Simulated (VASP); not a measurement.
# CdSe: electron bands, by element

CdSe (space group F4̄3m, No. 216); a = 6.141 Å. Calculated in VASP with the PBE functional and spin–orbit coupling (5 × 5 × 5 k-points). The size of the dots shows how much of each state lies on each element, as shares of the weight projected on atoms.

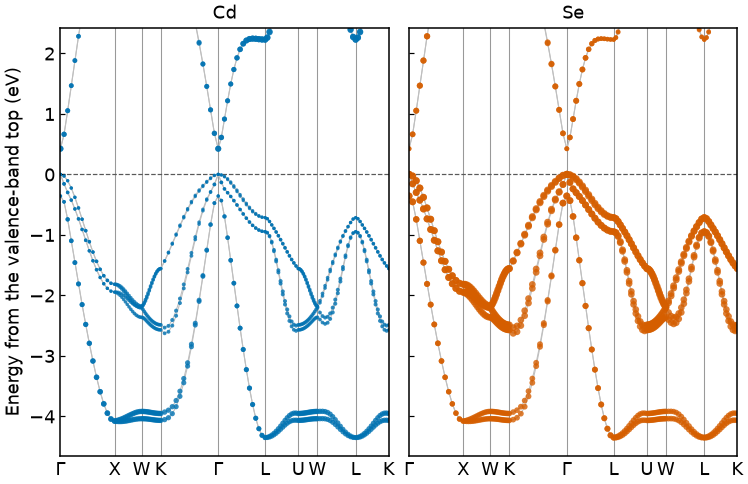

At the valence-band top, at Γ, 83 % of the weight lies on Se and 17 % on Cd. At the conduction-band bottom, at Γ, 60 % of the weight lies on Cd and 40 % on Se. Both band edges lie at Γ on this path. The gap is 0.42 eV and direct on this path, to within 0.01 eV. PBE as a rule gives too small a gap, so the measured one is probably larger.

The run (VASP, SCF and bands, PBE, spin-orbit, CdSe, 2 atoms, k-mesh 5×5×5, cutoff 400 eV) took 28 s on 4 MPI ranks of Intel Xeon 6975P-C (Granite Rapids), shared host.
